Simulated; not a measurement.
## Run report: Mg$_{2}$Se, single-point calculation

The run: single-point calculation of Mg$_{2}$Se. Method and program: RKS r2SCAN-D4/def2-TZVP.

The geometry comes from this level: r2SCAN-D4/def2-TZVP.

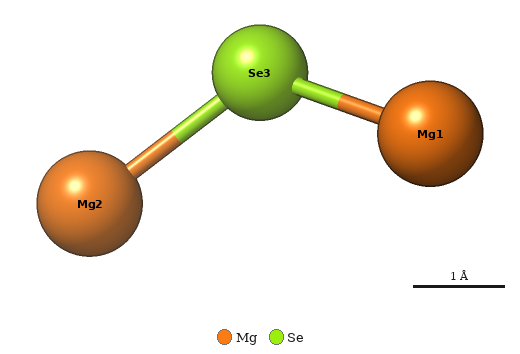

**Figure 1.** The structure as given in the input (ball-and-stick view, seen at a tilt; atoms are numbered from 1 in the order of the input). Sticks mark near contacts. Bond lengths as drawn: Mg–Se 2.38 Å.

Input:
```yaml
crystal:
  periodic: [false, false, false]
  atoms:
    - {symbol: Mg, position_ang: [-0.246743, -1.891086, 0.883286]}
    - {symbol: Mg, position_ang: [-0.499246, 1.940570, -0.634210]}
    - {symbol: Se, position_ang: [0.745990, -0.049484, -0.249076]}
basis:
  gaussian: {orbitals: def2-TZVP, initial_orbitals: start.molden}
hamiltonian: {xc: r2scan, dispersion: d4}
scf: {omitted_lower_state_checks: [starts]}
output: {orbitals: {seedname: orbitals}}
```

Run on 4 threads of Arm Neoverse V1, 23 GiB of memory available, shared host.

Command:
```bash
dft run in.yaml --threads 4 --pin off --events-out ev --progress --plain --max-ram 3916MiB
```

What the program printed:
```
Functional definition: r2SCAN
  name "r2SCAN"
  cite "Furness, Kaplan, Ning, Perdew & Sun, J. Phys. Chem. Lett. 11, 8208 (2020) doi:10.1021/acs.jpclett.0c02405"
  cite "Furness, Kaplan, Ning, Perdew & Sun, J. Phys. Chem. Lett. 11, 9248 (2020) doi:10.1021/acs.jpclett.0c03077"
  parent r2scan
  parameter k0 = 0.174
  parameter k1 = 0.065
  parameter a1 = 4.9479
  exchange = r2scan_x(k0 = k0, k1 = k1, a1 = a1)
  correlation = r2scan_c
these checks for a lower state are left out or cut short: starts
963 factors; their error is unknown
mean field evaluation 1: about -76237.3789 eV, gradient 7.3e0 eV
mean field evaluation 2: about -76237.4124 eV, gradient 7.5e-2 eV
mean field evaluation 4: about -76237.3742 eV, gradient 2.1e-4 eV
mean field evaluation 8: about -76237.3742 eV, gradient 9.2e-6 eV
mean field -76237.37423127 eV, -2801.6718274511 hartree, gradient 9.2e-6 eV, S^2 0.000000; 0 other end points of the search recorded, 0 dependent functions left out
reference -76237.37424226 eV, -2801.6718278548 hartree; 29, 29 occupied and 83, 83 virtual orbitals, 963 factors
Total energy: -76237.39823983 eV, -2801.6727097493 hartree
Checks for a lower state left out: starts
```

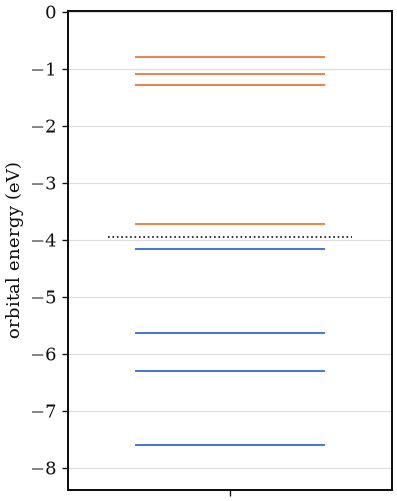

**Figure 2.** Orbital energies near the frontier; the dotted line parts filled from empty levels, and levels within 0.02 eV of each other stand side by side. Highest filled −4.17 eV, lowest empty −3.73 eV, 0.44 eV apart.

Results in brief:

```csv
quantity,value
outcome,converged
total energy,−76237.3982 eV
mean-field energy,−76237.3742 eV
dispersion energy,−0.0240 eV
SCF solution under orbital rotations,stable
HOMO,−4.17 eV
LUMO,−3.73 eV
wall time,2.1 s (CPU time 7 s)
peak memory,0.3 GiB
```
